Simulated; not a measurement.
Geometry relaxation of LiSi₈O₁₆ (part 2 of 2)

LiSi₈O₁₆ (defect cell, 25 atoms in the cell); DFT PBE, scalar-relativistic, plane waves, PAW, PAW set soft_1, spin-polarised; cutoff 420 eV, 2×2×2 k-mesh, Gaussian smearing of 0.05 eV, collinear spins. The structure derives from an entry of the Crystallography Open Database. It belongs to a series of runs on one base structure; here: end point A relaxed.

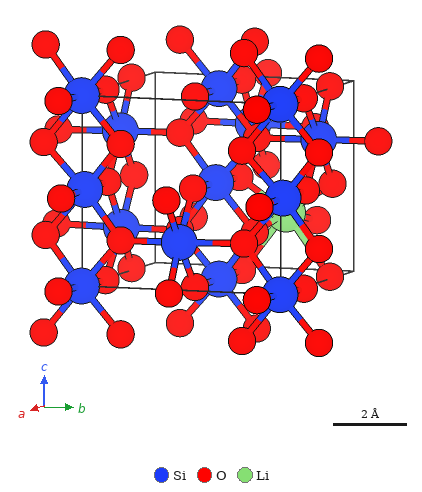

Figure 1. The geometry at step 4 of the log (ball-and-stick view of the cell of the calculation, seen slightly off an axis; bonded neighbours outside the cell are drawn too).

What the program printed, continued:
```
relax step   7: F+E_penalty+E_count = -14386.48236651 eV  Δ(F+E_penalty+E_count) = -1.230e-3 eV  max|allowed force component| = 1.213e-2 eV/Å  Δτ_max = 0.0120 Å  (7 SCF iters, accepted)
Magnetization: 0.0000 μB (65.5000 up, 65.5000 down)
Absolute magnetization: 0.0000 μB (∫|ρ↑−ρ↓|, with the PAW one-centre terms)
Spin contamination: 0.0000 ħ² per cell (⟨S²⟩ above its minimum at these occupations)
Per-site moments (μB) at R_I (Å): [(5.3836464388725306e-8, 0.7163518832114222), (1.0598876764070722e-8, 0.7069155596645522), (1.570209046091031e-7, 0.7271539209183572), (2.4818146474881367e-8, 0.7069155596645522), (-9.245336475140418e-9, 0.7080560156836856), (8.933770770710167e-9, 0.6918429439787943), (5.856906899524396e-8, 0.7164323507168748), (1.840018059703074e-9, 0.7200494311714188), (-1.1544667615973112e-7, 0.7271203960351751), (5.15850054187511e-9, 0.7162654550242248), (5.370467635987278e-9, 0.708093139678705), (-2.7337014760956527e-9, 0.7179316403564755), (-1.1301018758603631e-8, 0.7162654550242248), (1.8858745935683536e-8, 0.7067693670175557), (2.57947828350494e-10, 0.7082450825684677), (1.0419868683826623e-8, 0.6918286218283664), (1.466121894197122e-7, 0.7268902797041565), (3.128602244256536e-9, 0.7067693670175557), (-6.5859768029218e-9, 0.7163872248137209), (1.6468372898060546e-8, 0.7198359078142492), (1.4533617612282327e-8, 0.7082897999516564), (-1.958855245640302e-8, 0.7179586417199135), (-1.2559398902553467e-7, 0.7268473723228731), (-5.758797147544791e-9, 0.7163518832114222), (-1.0599411772435574e-8, 0.6918286218283664)]
Free energy (F): -14386.482367 eV
Harris-Foulkes:  -14386.482367 eV  (|F-HF|=2.34e-9)
Internal energy: -14386.476944 eV  (E = F + TS)
E sigma→0 (E₀):  -14386.479655 eV
Entropy (-TS):   -0.005423 eV (-0.217 meV/atom)
Fermi energy:    18.321669 eV
--- Per-component energies (eV) ---
  E_band       = 291.389147
  E_kinetic    = 3210.123727
  E_local      = -4734.102106  (includes V_loc(G=0)·N_el)
  E_nonlocal   = 991.799058
  E_hartree    = 1742.747413
  E_xc         = -1644.727883
  E_vxc        = -1910.099888  (∫ρ·V_xc dr)
  E_paw        = -6741.802364  (= ΣΔE_a)
  E_vpaw       = -751.839437  (= ΣTr[D̂ρ^β])
  E_aug_tail   = 0.013085  (compensation charges beyond the density's cutoff)
[...]
  E_ewald      = -7210.527872
  E_smearing   = -0.005423  (= −TS)
  E_closure    = -0.000000  (closes the sum)
  Σ components = -14386.482367   (vs F -14386.482367, Δ=0.00e0)
--- Forces (eV/Å), atoms counted from 1 ---
  atom   1  Si    -0.00488530     0.00464054    -0.00861710
  atom   2  Si    -0.00736068     0.00800566    -0.00090562
  atom   3  O     -0.00275709    -0.00485652     0.00541154
  atom   4  O     -0.00578200     0.00256614     0.00297975
  atom   5  O      0.00137568     0.00349772    -0.00058669
  atom   6  O      0.00334355     0.00113851     0.00427039
  atom   7  Si    -0.00265047     0.00012305     0.01042289
  atom   8  Si     0.00547750     0.00310885     0.00110333
  atom   9  O     -0.00228130    -0.01213180    -0.00477624
  atom  10  O     -0.00833937     0.00869474    -0.00589742
  atom  11  O      0.00102923     0.00223695     0.00001336
  atom  12  O      0.00250144     0.00237812    -0.00459497
  atom  13  Si     0.00429916    -0.00206741    -0.00612722
  atom  14  Si     0.00430197    -0.00970563    -0.00067760
  atom  15  O     -0.00047213    -0.00309474     0.00274967
  atom  16  O     -0.00221774    -0.00151678     0.00515188
  atom  17  O      0.00214465     0.00473871     0.00715590
  atom  18  O      0.00502185    -0.00467614     0.00252906
  atom  19  Si     0.00389778     0.00116847     0.00788466
  atom  20  Si    -0.00356069    -0.00211818     0.00133547
  atom  21  O      0.00015664    -0.00182878    -0.00297739
  atom  22  O     -0.00243697    -0.00304655    -0.00568764
  atom  23  O      0.00189599     0.01150314    -0.00654259
  atom  24  O      0.00741496    -0.00936125    -0.00461631
  atom  25  Li    -0.00015352     0.00059385     0.00095388
  max |Σ_I F_I| component: 4.50e-5 eV/Å
--- Relaxed structure (7 steps of the walk, 7 accepted, 0 SCFs on fresh bases) ---
  F+E_penalty+E_count = -14386.48236651 eV   max|allowed force component| = 1.213e-2 eV/Å
  atoms:
    - { symbol: Si, position: [0.506029132505729, 0.4972555613797863, 0.0008270235280701066] }
    - { symbol: Si, position: [-0.01714342132958452, 0.4848549726782965, 0.2545886679376263] }
    - { symbol: O, position: [0.1964804597681151, 0.5136202055277463, 0.0122600613253892] }
    - { symbol: O, position: [0.0032125884403490096, 0.1924127561575943, 0.25455066559262646] }
    - { symbol: O, position: [0.8050303562278343, 0.4860856076841049, -0.0029596241405057764] }
    - { symbol: O, position: [-0.03134435898778348, 0.8071890433813933, 0.25456959685847336] }
    - { symbol: Si, position: [0.5060061377743572, 0.49719347904321015, 0.508343719173724] }
    - { symbol: Si, position: [0.006308256320783773, 0.5025560851053971, 0.7545954587016022] }
    - { symbol: O, position: [0.19644362489194317, 0.5135261059613883, 0.49691270639400537] }
    - { symbol: O, position: [0.01564934101202614, 0.19743234069909657, 0.7546497374001376] }
    - { symbol: O, position: [0.8050118778052819, 0.4860516630587166, 0.5121429774615961] }
    - { symbol: O, position: [-0.008038210954990799, 0.8059088664827917, 0.754601617571141] }
    - { symbol: Si, position: [-0.006448459554233557, 0.0027908786095678564, 0.0007650697704396092] }
    - { symbol: Si, position: [0.5167632971145733, 0.015221546603682856, 0.2545826186922174] }
    - { symbol: O, position: [0.6945548414644327, 0.01394106664265704, -0.0031030558315536657] }
    - { symbol: O, position: [0.5309323616161787, 0.6928078641987845, 0.2545616874267057] }
    - { symbol: O, position: [0.30306901130225883, -0.013570112366569326, 0.012073671732750101] }
    - { symbol: O, position: [0.49632108997741775, 0.30759697849319245, 0.25454922390284107] }
    - { symbol: Si, position: [-0.006422025802679257, 0.0028394232525153903, 0.5084108561928801] }
    - { symbol: Si, position: [0.49327096751307903, -0.0025253388085225703, 0.7545902436132644] }
    - { symbol: O, position: [0.6945734874994667, 0.01396994082836428, 0.5122785147306625] }
    - { symbol: O, position: [0.5075817470273862, 0.6940955546727525, 0.7546060051065513] }
    - { symbol: O, position: [0.30310454402107445, -0.013485925232804424, 0.49709586414090134] }
    - { symbol: O, position: [0.48388803114842593, 0.30263801426609627, 0.7546408899048292] }
    - { symbol: Li, position: [0.24981592319855772, 0.75009132168076, 0.2545475028136249] }
```

Trajectory as extended XYZ (Å, eV, eV/Å), 7 frames, from step=1 to step=7:
```
25
Lattice="-4.1337 -4.1337 0.0000 4.1337 -4.1337 0.0000 0.0000 0.0000 5.3034" Properties=species:S:1:pos:R:3:forces:R:3 step=1 energy=-14385.51727
Si    0.0000   -4.1337    0.0000   -0.8832   0.3539  -0.7689
Si    2.0669   -2.0669    1.3258   -0.1297   3.3735  -1.1446
O     1.2637   -2.8700    0.0000   -0.0847  -0.4843   0.1701
O     0.8032   -0.8032    1.3258   -0.1654  -0.0673   0.1490
O    -1.2637   -5.3974    0.0000    0.3068   0.0312   0.1699
O     3.3305   -3.3305    1.3258    1.0910   1.0109  -0.5750
Si    0.0000   -4.1337    2.6517   -2.8841  -0.0919   1.1284
Si    2.0669   -2.0669    3.9775    0.3822   0.8208   0.7137
O     1.2637   -2.8700    2.6517   -0.5989   0.2322   0.2492
O     0.8032   -0.8032    3.9775    0.0114  -0.2797  -0.1625
O    -1.2637   -5.3974    2.6517    0.1184  -0.1257  -0.1522
O     3.3305   -3.3305    3.9775   -0.4070   0.0619  -0.1490
Si    0.0000    0.0000    0.0000    0.9090  -0.3465  -0.8034
Si   -2.0669   -2.0669    1.3258    0.0730  -3.1469  -1.0652
O    -2.8700   -2.8700    0.0000   -0.2705  -0.0023   0.1715
O     0.8032   -4.9369    1.3258   -0.4970  -0.6707  -0.2467
O    -1.2637   -1.2637    0.0000    0.0632   0.4526   0.1902
O    -0.8032   -3.3305    1.3258    0.1527   0.0803   0.1489
Si    0.0000    0.0000    2.6517    3.1113   0.0654   1.2334
Si   -2.0669   -2.0669    3.9775   -0.3868  -0.8155   0.6954
O    -2.8700   -2.8700    2.6517   -0.0949   0.1459  -0.1592
O     0.8032   -4.9369    3.9775    0.3993  -0.0646  -0.1666
O    -1.2637   -1.2637    2.6517    0.5263  -0.2339   0.1892
O    -0.8032   -3.3305    3.9775   -0.0185   0.2887  -0.1639
Li    2.0910   -4.1136    1.9341   -0.7241  -0.5877   0.3485
25
Lattice="-4.1337 -4.1337 0.0000 4.1337 -4.1337 0.0000 0.0000 0.0000 5.3034" Properties=species:S:1:pos:R:3:forces:R:3 step=2 energy=-14385.93716
Si   -0.0048   -4.1303   -0.0056   -0.4126   0.1809  -0.4327
Si    2.0668   -2.0383    1.3189   -0.1387   2.3310  -0.7512
O     1.2681   -2.8727    0.0047   -0.0658  -0.3415   0.1480
O     0.8066   -0.7933    1.3233    0.0056  -0.1908   0.0360
O    -1.2561   -5.3896   -0.0039    0.0923  -0.0342   0.0463
O     3.3498   -3.3103    1.3260    0.6552   0.6212  -0.3533
Si   -0.0269   -4.1343    2.6590   -1.9788  -0.1174   0.7324
Si    2.0708   -2.0641    3.9828    0.2027   0.3671   0.3988
O     1.2487   -2.8586    2.6496   -0.3648   0.1314   0.1709
O     0.8100   -0.8129    3.9802   -0.0640  -0.0769  -0.0486
O    -1.2728   -5.3934    2.6544    0.1839   0.0192  -0.0256
O     3.3308   -3.3338    3.9732   -0.2793   0.0552  -0.1216
Si    0.0059   -0.0029   -0.0066    0.4181  -0.1765  -0.4387
Si   -2.0671   -2.0947    1.3193    0.1107  -2.1786  -0.6969
O    -2.8766   -2.8771   -0.0039   -0.0736   0.0522   0.0476
O     0.7857   -4.9561    1.3278   -0.2920  -0.4027  -0.1673
O    -1.2679   -1.2607    0.0051    0.0503   0.3192   0.1593
O    -0.8062   -3.3396    1.3239   -0.0066   0.1853   0.0385
Si    0.0275    0.0005    2.6587    2.1345   0.1096   0.7883
Si   -2.0703   -2.0694    3.9829   -0.2024  -0.3639   0.3870
O    -2.8604   -2.8738    2.6546   -0.1672  -0.0050  -0.0326
O     0.8032   -4.9336    3.9736    0.2762  -0.0563  -0.1374
O    -1.2497   -1.2751    2.6493    0.3375  -0.1212   0.1289
O    -0.8094   -3.3207    3.9807    0.0520   0.0868  -0.0592
Li    2.0854   -4.1179    1.9366   -0.4731  -0.3937   0.1828
25
Lattice="-4.1337 -4.1337 0.0000 4.1337 -4.1337 0.0000 0.0000 0.0000 5.3034" Properties=species:S:1:pos:R:3:forces:R:3 step=3 energy=-14386.30493
Si   -0.0048   -4.1327   -0.0145    0.3007  -0.1800   0.1360
Si    2.0604   -1.9744    1.3038   -0.0087   0.1608  -0.0036
O     1.2739   -2.8868    0.0181    0.0049   0.0244   0.0502
O     0.8193   -0.7797    1.3143   -0.0411   0.0145  -0.0845
O    -1.2540   -5.3815   -0.0186   -0.0320   0.0407  -0.1069
O     3.3844   -3.2657    1.3289    0.1341  -0.1333  -0.0468
Si   -0.0850   -4.1411    2.6744   -0.0955  -0.0545  -0.0096
Si    2.0686   -2.0676    3.9908   -0.1681  -0.3221  -0.1470
O     1.2152   -2.8391    2.6443    0.1260   0.0789   0.0656
O     0.8122   -0.8208    3.9925    0.0282   0.0076   0.0972
O    -1.2892   -5.3778    2.6656   -0.0328  -0.0203   0.1030
O     3.3237   -3.3355    3.9624    0.0437   0.0160  -0.0418
Si    0.0071    0.0003   -0.0153   -0.3221   0.1928   0.1613
Si   -2.0605   -2.1570    1.3046    0.0398  -0.1531   0.0054
O    -2.8773   -2.8838   -0.0182    0.0252  -0.0448  -0.1117
O     0.7532   -4.9991    1.3313   -0.0993   0.1523  -0.0379
O    -1.2733   -1.2464    0.0193    0.0043  -0.0150   0.0450
O    -0.8176   -3.3527    1.3152    0.0369  -0.0172  -0.0797
Si    0.0875    0.0079    2.6742    0.1067   0.0814  -0.0166
Si   -2.0667   -2.0652    3.9905    0.1696   0.3206  -0.1353
O    -2.8422   -2.8882    2.6656    0.0168   0.0087   0.0960
O     0.8110   -4.9315    3.9620   -0.0366  -0.0164  -0.0397
O    -1.2163   -1.2941    2.6430   -0.1043  -0.0657   0.0579
O    -0.8106   -3.3116    3.9922   -0.0290  -0.0144   0.0941
Li    2.0720   -4.1286    1.9381   -0.0675  -0.0620  -0.0507
25
Lattice="-4.1337 -4.1337 0.0000 4.1337 -4.1337 0.0000 0.0000 0.0000 5.3034" Properties=species:S:1:pos:R:3:forces:R:3 step=4 energy=-14386.32499
Si   -0.0009   -4.1924   -0.0070   -0.0986   0.5269  -0.0621
Si    2.0516   -1.9438    1.3200    0.0956   0.2033  -0.1317
O     1.2888   -2.9204    0.0416    0.0011  -0.1142   0.1491
O     0.8129   -0.7641    1.3108   -0.1214  -0.0617   0.1411
O    -1.2793   -5.3796   -0.0349   -0.1540  -0.1312   0.0755
O     3.4343   -3.2257    1.3592   -0.1025   0.0889  -0.2488
Si   -0.0821   -4.1598    2.6803   -0.1571   0.1273   0.2129
Si    2.0111   -2.0920    3.9912    0.4799   0.0115   0.0513
O     1.2317   -2.8743    2.6298    0.0832  -0.0472   0.1080
O     0.7777   -0.8389    4.0078   -0.1160   0.0570  -0.0462
O    -1.3269   -5.3532    2.7038   -0.0821  -0.1541  -0.1763
O     3.3337   -3.3138    3.9610   -0.1343   0.1107   0.0487
Si    0.0047    0.0599   -0.0085    0.0400  -0.5172  -0.0412
Si   -2.0493   -2.1882    1.3187   -0.0991  -0.2037  -0.1024
O    -2.8536   -2.8872   -0.0354    0.1702   0.1473   0.0676
O     0.6980   -5.0411    1.3568    0.2144  -0.0601  -0.1899
O    -1.2869   -1.2117    0.0407    0.0116   0.1225   0.1326
O    -0.8103   -3.3672    1.3086    0.1048   0.0562   0.1842
Si    0.0821    0.0264    2.6799    0.1905  -0.0888   0.2259
Si   -2.0107   -2.0400    3.9914   -0.4470  -0.0335   0.0493
O    -2.8047   -2.9133    2.7040    0.0859   0.1705  -0.1728
O     0.8022   -4.9517    3.9633    0.1351  -0.1194   0.0110
O    -1.2287   -1.2569    2.6328   -0.1153   0.0350   0.0763
O    -0.7743   -3.2932    4.0108    0.0918  -0.0513  -0.0927
Li    2.0697   -4.1309    1.7381   -0.0768  -0.0745  -0.2692
25
Lattice="-4.1337 -4.1337 0.0000 4.1337 -4.1337 0.0000 0.0000 0.0000 5.3034" Properties=species:S:1:pos:R:3:forces:R:3 step=5 energy=-14386.43200
Si   -0.0084   -4.1597   -0.0012   -0.2066   0.1114   0.0413
Si    2.0710   -1.9285    1.3264    0.0392  -0.1987   0.1339
O     1.3192   -2.9467    0.0669   -0.0731   0.1332  -0.1320
O     0.7884   -0.7988    1.3309    0.0215   0.0038   0.0641
O    -1.3007   -5.3542   -0.0311   -0.0274   0.0798   0.0338
O     3.4588   -3.2172    1.3398   -0.0025   0.1338   0.2314
Si   -0.0690   -4.1483    2.6940    0.2350   0.0134  -0.0868
Si    2.0405   -2.1126    3.9973    0.1087   0.1377  -0.0188
O     1.2899   -2.9172    2.6360   -0.1097  -0.0155  -0.0408
O     0.7576   -0.8732    4.0140   -0.0183   0.0100  -0.1337
O    -1.3242   -5.3466    2.7070    0.0086   0.0801   0.0164
O     3.3544   -3.3046    3.9844    0.0594   0.0170  -0.0225
Si    0.0099    0.0278   -0.0009    0.2253  -0.1224   0.0312
Si   -2.0678   -2.2046    1.3259   -0.0691   0.2030   0.1260
O    -2.8312   -2.9120   -0.0320    0.0403  -0.0648   0.0320
O     0.6759   -5.0495    1.3389   -0.0333  -0.1329   0.2387
O    -1.3164   -1.1849    0.0648    0.0566  -0.1486  -0.1247
O    -0.7866   -3.3330    1.3311   -0.0086  -0.0078   0.0440
Si    0.0700    0.0172    2.6946   -0.2070  -0.0428  -0.0774
Si   -2.0386   -2.0194    3.9966   -0.1142  -0.1239  -0.0023
O    -2.8071   -2.9191    2.7081   -0.0171  -0.0836   0.0075
O     0.7820   -4.9600    3.9837   -0.0698  -0.0141  -0.0150
O    -1.2867   -1.2137    2.6379    0.0956   0.0007  -0.0422
O    -0.7554   -3.2583    4.0132    0.0211  -0.0101  -0.1115
Li    2.0657   -4.1355    1.5382    0.0453   0.0415  -0.1924
25
Lattice="-4.1337 -4.1337 0.0000 4.1337 -4.1337 0.0000 0.0000 0.0000 5.3034" Properties=species:S:1:pos:R:3:forces:R:3 step=6 energy=-14386.48114
Si   -0.0320   -4.1472    0.0031   -0.0311  -0.0010   0.0433
Si    2.0766   -1.9302    1.3487   -0.0211  -0.0480   0.0162
O     1.3129   -2.9376    0.0664   -0.0037   0.0537  -0.0223
O     0.7819   -0.8075    1.3494    0.0026  -0.0074  -0.0009
O    -1.3166   -5.3369   -0.0184   -0.0106   0.0089   0.0159
O     3.4658   -3.2072    1.3503    0.0235   0.0251  -0.0070
Si   -0.0352   -4.1469    2.6967   -0.0150  -0.0007  -0.0449
Si    2.0496   -2.1031    4.0017    0.0103  -0.0224  -0.0141
O     1.3117   -2.9375    2.6337   -0.0060   0.0722   0.0217
O     0.7489   -0.8817    4.0019    0.0122  -0.0063   0.0035
O    -1.3180   -5.3367    2.7173   -0.0102   0.0090  -0.0126
O     3.3611   -3.2992    4.0007    0.0404   0.0108   0.0090
Si    0.0339    0.0151    0.0029    0.0329  -0.0020   0.0374
Si   -2.0748   -2.2027    1.3485    0.0197   0.0555   0.0203
O    -2.8156   -2.9287   -0.0191    0.0131  -0.0120   0.0118
O     0.6700   -5.0580    1.3500   -0.0297  -0.0303  -0.0049
O    -1.3111   -1.1944    0.0650    0.0096  -0.0535  -0.0135
O    -0.7799   -3.3245    1.3492   -0.0093   0.0102   0.0019
Si    0.0371    0.0148    2.6971    0.0160   0.0015  -0.0414
Si   -2.0478   -2.0291    4.0017   -0.0102   0.0258  -0.0159
O    -2.8139   -2.9291    2.7181    0.0110  -0.0099  -0.0107
O     0.7746   -4.9661    4.0006   -0.0422  -0.0123   0.0107
O    -1.3099   -1.1946    2.6351    0.0121  -0.0709   0.0144
O    -0.7468   -3.2503    4.0021   -0.0102   0.0034  -0.0018
Li    2.0685   -4.1336    1.3620   -0.0044   0.0005  -0.0162
25
Lattice="-4.1337 -4.1337 0.0000 4.1337 -4.1337 0.0000 0.0000 0.0000 5.3034" Properties=species:S:1:pos:R:3:forces:R:3 step=7 energy=-14386.48237
Si   -0.0363   -4.1473    0.0044   -0.0049   0.0046  -0.0086
Si    2.0751   -1.9334    1.3502   -0.0074   0.0080  -0.0009
O     1.3110   -2.9353    0.0650   -0.0028  -0.0049   0.0054
O     0.7821   -0.8087    1.3500   -0.0058   0.0026   0.0030
O    -1.3184   -5.3371   -0.0157    0.0014   0.0035  -0.0006
O     3.4662   -3.2071    1.3501    0.0033   0.0011   0.0043
Si   -0.0364   -4.1469    2.6959   -0.0027   0.0001   0.0104
Si    2.0513   -2.1035    4.0019    0.0055   0.0031   0.0011
O     1.3107   -2.9348    2.6353   -0.0023  -0.0121  -0.0048
O     0.7514   -0.8808    4.0022   -0.0083   0.0087  -0.0059
O    -1.3185   -5.3369    2.7161    0.0010   0.0022   0.0000
O     3.3646   -3.2982    4.0020    0.0025   0.0024  -0.0046
Si    0.0382    0.0151    0.0041    0.0043  -0.0021  -0.0061
Si   -2.0732   -2.1991    1.3502    0.0043  -0.0097  -0.0007
O    -2.8135   -2.9287   -0.0165   -0.0005  -0.0031   0.0027
O     0.6691   -5.0586    1.3500   -0.0022  -0.0015   0.0052
O    -1.3089   -1.1967    0.0640    0.0021   0.0047   0.0072
O    -0.7801   -3.3232    1.3500    0.0050  -0.0047   0.0025
Si    0.0383    0.0148    2.6963    0.0039   0.0012   0.0079
Si   -2.0495   -2.0286    4.0019   -0.0036  -0.0021   0.0013
O    -2.8134   -2.9289    2.7168    0.0002  -0.0018  -0.0030
O     0.7710   -4.9674    4.0020   -0.0024  -0.0030  -0.0057
O    -1.3087   -1.1972    2.6363    0.0019   0.0115  -0.0065
O    -0.7492   -3.2513    4.0022    0.0074  -0.0094  -0.0046
Li    2.0680   -4.1333    1.3500   -0.0002   0.0006   0.0010
```

Results in brief:

- outcome: converged
- electrons treated: 131
- free energy: −14386.4824 eV
- Fermi energy: 18.322 eV
- net moment of the cell: 0.00 μB
- integrated absolute moment: 0.00 μB
- final volume: 181.24 Å³
- largest force (length of the vector) at the end: 0.013 eV/Å
- hardware: 2 threads of Arm Neoverse V2, 24 GiB of memory available, shared host
- wall time: 80 s (CPU time 2.6 min)
- peak memory: 0.59 GiB

Notes:

The electronic state found may not be the lowest one. Notes on the run: a screening estimate came out negative during mixing; starting moments were lost or changed. The k-point mesh may be coarse for a cell of this size, so the results may not be converged.
